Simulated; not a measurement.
# Rb_B in BP (F-43m), charge 0, part 2 of 2

Wanted: the geometry of Rb_B at charge 0 in BP (F-43m), and the states that it brings. We take a cell of 54 host atoms with 1 B taken out and 1 Rb put in.

Plane-wave PAW DFT, r2SCAN; relaxation and single points of a defect supercell.

So far: Set-up; Relaxing the atoms, r2SCAN.

## Step 3: Levels and charges at this geometry

Level of this step: plane-wave PAW DFT, r2SCAN; single point of a neutral defect supercell on the structure relaxed with r2SCAN; PAW set soft_1.

This run also reports how far each state near the gap is spread.

Input file q0.point/input.yaml:

```yaml
crystal:
  checkpoint: "../q0.relax.run"
  host: checkpoint
basis:
  ecutwfc: 500
  xc_grid: 2
hamiltonian:
  xc: r2scan
  pseudopotentials: { kind: paw, paw: { folder: soft_1 } }
kpoints:
  mp_grid: { grid: [2, 2, 2], shift: [0.5, 0.5, 0.5] }
scf:
  occupations: { method: fixed }
  max_iter: 60
output:
  forces: true
  eigenvalues: true
  charged_corrections:
    epsilon: 9.31
    static_epsilon: 9.42
    defect_position: [0.666667, 0.333333, 0.666667]
  eigenstates: { localisation: true }
  populations: true
  band_densities: [{ bands: [v1, v1] }, { bands: [c1, c1] }]
  write_density: true
  write_potential: true
  volumetric_format: npy
checkpoint:
  read: "../q0.relax.run"
  write: "../q0.point.run"
  compress: false
  write_wavefunctions: false
  write_every: 100000
```

Command:

```console
$ dft run input.yaml --threads 4 --pin off --max-ram 7536MiB --backend cpu --events-out ev --progress --plain --runs-dir out
```

Numbers of over 12 decimals in the logs are rounded to 6 here.

Output:

```text
[...]
crystal.checkpoint: the structure is that of <dir>, a `relax` run, at its step 15: its result, under r2scan at a charge of 0 e; 54 atoms read, 0 with a starting moment; crystal.structure_sha256 for this input is
[...]
Crystal: 54 atoms, lattice volume = 630.129 Å³
Basis set: ecut = 500 eV, 16049 PW (Γ), exchange–correlation on 144×144×144 points (8 copies of the dense FFT grid, shifted against one another)
Bands: 165, of which v1, the nominal top of the filled ones, is band 111 counted from 1 (110 counted from 0)
Symmetry: 1 space group operations
[...]
k-points: 4 of 8 (time reversal used)
[...]
SCF iter   1: F=—  HF=-27861.440956 eV  |F-HF|=—  |Δ(HF+E_count)|=         —  Δρ=1.20e-6  dr2=7.74e-9  dr2_τ=1.97e-10  ethr=1.10e-11  ⟨swp⟩=3.0  Hψ=1549  notcnv=0
[...]
SCF iter   2: F=-27861.440956 eV  HF=-27861.440956 eV  |F-HF|=1.32e-9  |Δ(HF+E_count)|=   2.22e-9  Δρ=7.52e-7  dr2=3.00e-9  dr2_τ=7.02e-11  ethr=3.49e-12  ⟨swp⟩=9.0  Hψ=3184  notcnv=0
SCF 1 converged in 2 iterations: F = -27861.440956 eV  dr2 = 3.00e-9
[...]
SCF converged after 2 iterations
Free energy (F): -27861.440956 eV
[...]
Internal energy: -27861.440956 eV  (E = F + TS)
E sigma→0 (E₀):  -27861.440956 eV
Fermi energy:    10.214994 eV
[...]
--- Forces (eV/Å), atoms counted from 1 ---
  atom   1  B     -0.00001296     0.00066152     0.00029366
  atom   2  P     -0.00010121    -0.00193294     0.00345963
  [... 2 atoms left out ...]
  atom   5  B     -0.00197428     0.00190708     0.00016313
  [... 3 atoms left out ...]
  atom   9  B     -0.00205470     0.00140285     0.00296688
  [... 1 atom left out ...]
  atom  11  B     -0.00013255     0.00282119     0.00182800
  [... 10 atoms left out ...]
  atom  22  P      0.00313097     0.00040446     0.00100776
  [... 1 atom left out ...]
  atom  24  P      0.00270356    -0.00054692    -0.00383343
  [... 3 atoms left out ...]
  atom  28  P      0.00425067    -0.00561877    -0.00042228
  [... 11 atoms left out ...]
  atom  40  P     -0.01344784     0.01056073     0.01009131
  [... 6 atoms left out ...]
  atom  47  Rb     0.01000574    -0.01794773    -0.01557767
  [... 3 atoms left out ...]
  atom  51  B      0.00019810     0.00069158     0.00156548
  [... 1 atom left out ...]
  atom  53  B      0.00333697    -0.00275694     0.00501988
  [... 1 atom left out ...]
  max |Σ_I F_I| component: 3.72e-3 eV/Å
--- Band table (eV) ---
[...]
[... further k-points left out ...]
--- Löwdin populations: 54 sites ---
  site symbol       q [e]
     0      B      3.6387
     1      P      4.2396
  [... 2 atoms left out ...]
     4      B      3.6610
  [... 3 atoms left out ...]
     8      B      3.6525
  [... 1 atom left out ...]
    10      B      3.6642
  [... 10 atoms left out ...]
    21      P      4.5573
  [... 1 atom left out ...]
    23      P      4.5012
  [... 3 atoms left out ...]
    27      P      4.5344
  [... 11 atoms left out ...]
    39      P      4.7890
  [... 6 atoms left out ...]
    46     Rb      8.0674
  [... 3 atoms left out ...]
    50      B      3.6564
  [... 1 atom left out ...]
    52      B      3.6858
  [... 1 atom left out ...]
  spilling = 0.009522 (of n_electrons = 222.000000)
--- Band densities, each state counted as filled ---
  window                                       electrons  max residual (eV)  cut levels
  bands: [v1, v1]                               2.000000             3.2e-9           0
  bands: [c1, c1]                               2.000000             1.4e-5           0
```

It took 27 s on 4 threads of Arm Neoverse V1, shared host; peak memory 2.6 GiB.

States next to the filling edge at the first k-point, on the run's own zero (eigenstates.tsv). The participation number counts the atoms that a state is spread over, of 54; bands count from 0.

| spin | band | energy (eV) | occupation | participation | largest share on | share |
| --- | --- | --- | --- | --- | --- | --- |
| both | 105 | 8.432 | 2.00 | 41.4 | B53 | 0.04 |
| both | 106 | 8.520 | 2.00 | 22.2 | P28 | 0.10 |
| both | 107 | 8.816 | 2.00 | 43.8 | P40 | 0.05 |
| both | 108 | 8.992 | 2.00 | 48.3 | P28 | 0.03 |
| both | 109 | 9.836 | 2.00 | 14.0 | P22 | 0.22 |
| both | 110 | 10.110 | 2.00 | 12.8 | P40 | 0.23 |
| both | 111 | 10.268 | 0.00 | 20.2 | P24 | 0.15 |
| both | 112 | 11.401 | 0.00 | 48.1 | P28 | 0.03 |
| both | 113 | 11.407 | 0.00 | 50.1 | P4 | 0.03 |
| both | 114 | 11.521 | 0.00 | 48.0 | P14 | 0.04 |
| both | 115 | 11.727 | 0.00 | 43.9 | P48 | 0.04 |

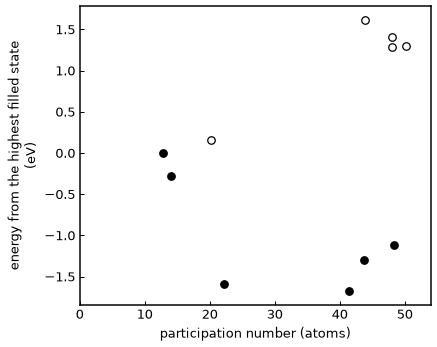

States next to the filling edge at the first k-point: energy against spread. Filled marks are occupied, open marks empty.

Under r2SCAN at the first k-point of a 2×2×2 shifted mesh, the highest filled state is spread over 13 of 54 atoms, and the lowest empty one, 0.16 eV above it, is spread over 20 of 54 atoms.

Valence electrons by atom (Löwdin), nearest atoms first, with the excess over far atoms of the same element, which can also hold differences between inequivalent host sites (the log counts sites from 0):

| atom | distance from the centre (Å) | electrons | excess |
| --- | --- | --- | --- |
| Rb47 | 0.62 | 8.067 | - |
| P40 | 2.11 | 4.789 | 0.519 |
| P24 | 2.64 | 4.501 | 0.231 |
| P28 | 2.70 | 4.534 | 0.265 |
| P22 | 2.77 | 4.557 | 0.288 |
| B11 | 3.21 | 3.664 | 0.025 |
| B5 | 3.21 | 3.661 | 0.021 |
| B9 | 3.22 | 3.653 | 0.013 |

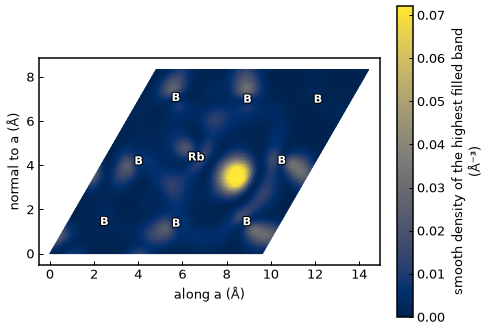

Smooth density of the highest filled band in the ac plane at fractional y = 0.333, through the centre, with atoms of B and Rb within 0.45 Å of it.

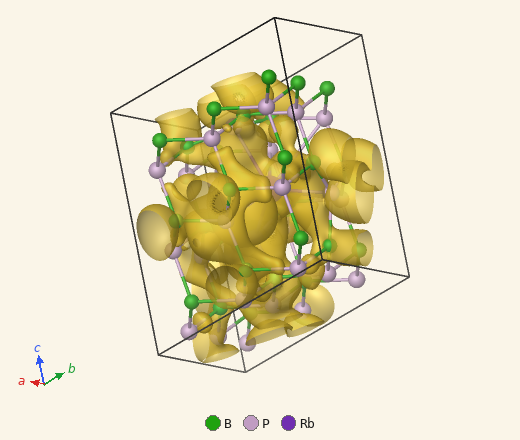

Surface of smooth density of the highest filled band = 0.0044 Å⁻³, which holds about 70 % of the integral of its size.

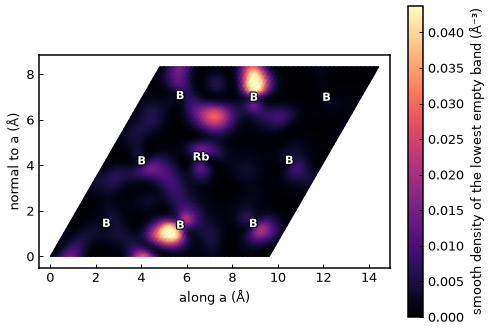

Smooth density of the lowest empty band in the ac plane at fractional y = 0.333, through the centre, with atoms of B and Rb within 0.45 Å of it.

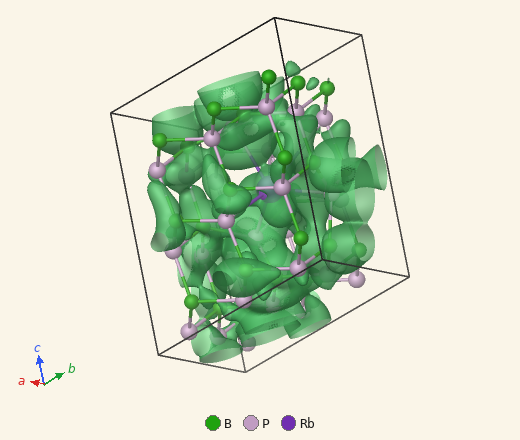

Surface of smooth density of the lowest empty band = 0.0041 Å⁻³, which holds about 70 % of the integral of its size.

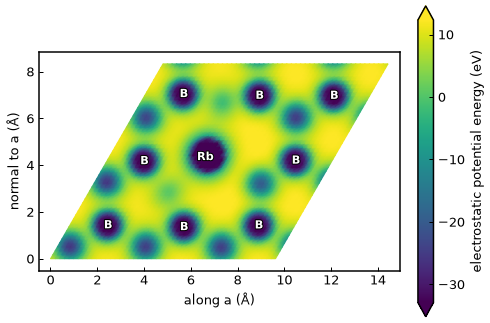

Electrostatic potential energy in the ac plane at fractional y = 0.333, through the centre, with atoms of B and Rb within 0.45 Å of it. With pseudopotentials it is smooth inside the atoms' cores, unlike the true potential.

From the caveats of place-levels on the r2SCAN run of this state at a 2×2×2 shifted mesh, each cut to its opening words:

- charge 0: the far atoms show a dipole or second moment of the defect's charge, for which the correction takes or leaves out 0.454 eV: further moments aren't read, and [...]

## Step 4: Outcome

```
charge                                                                 : 0
total moment                                                           : none, the run has no spin polarisation
energy over the lowest state of this charge, uncorrected               : 0.05 eV
energy gained in the first finished relaxation of this state as set up : 16.69 eV, from the randomly displaced start
largest displacement from the ideal sites                              : 0.81 Å
neighbours of Rb47                                                     : P 2.58, P 2.59, P 2.59, P 2.72, B 2.76, B 2.79, B 2.82 Å
move of Rb47 off its site                                              : 0.62 Å
highest filled state at the first k-point                              : spread over 13 of 54 atoms
lowest empty state at the first k-point                                : 0.16 eV above it, spread over 20 of 54 atoms
```

**Reading.** At charge 0 the cell relaxes by 16.69 eV from its start (a figure that depends in part on that start) in its first finished relaxation; after the last one (r2SCAN) atoms stand up to 0.81 Å from the ideal sites; at the first k-point the highest filled state is spread over 13 of 54 atoms and the lowest empty one lies 0.16 eV above it. place-levels (r2SCAN) holds charge 0 at 2 μB (lowest) and 0 μB (0.05 eV over the lowest), and puts (+1/0) at 0.60 eV and (0/−1) at 1.12 eV above the valence top, with a gap of 1.41 eV. Another run of this charge, with another spin or start, lies 0.05 eV lower under r2SCAN at a 2×2×2 shifted mesh, a margin that sampling or further relaxation can turn. The energy fell by 16.693 eV from the randomly displaced start; against the sites as typed, P22 ends farthest off, by 0.81 Å, once the mean shift is taken out. Rb47 ends 0.62 Å from where it was put, so the defect's name tells the start alone. Keep in mind: r2SCAN makes the gap too small and tends to spread out bound carriers.

[Logs are printed without paths, hosts, clocks, repeated set-up lines and the standing remarks that a program may print on its own settings, such as how far it seeks lower states.]

[Hosts, paths, dates, database ids (printed as entryN), source tags and the programs' standing remarks are cut or masked in the printed files.]

[A defect's name tells the site on which it was built; relaxed atoms can leave that site.]

[For some hosts the program warned that the k-mesh of the response run may be too coarse for force constants and the static dielectric constant; such warnings are not shown here.]
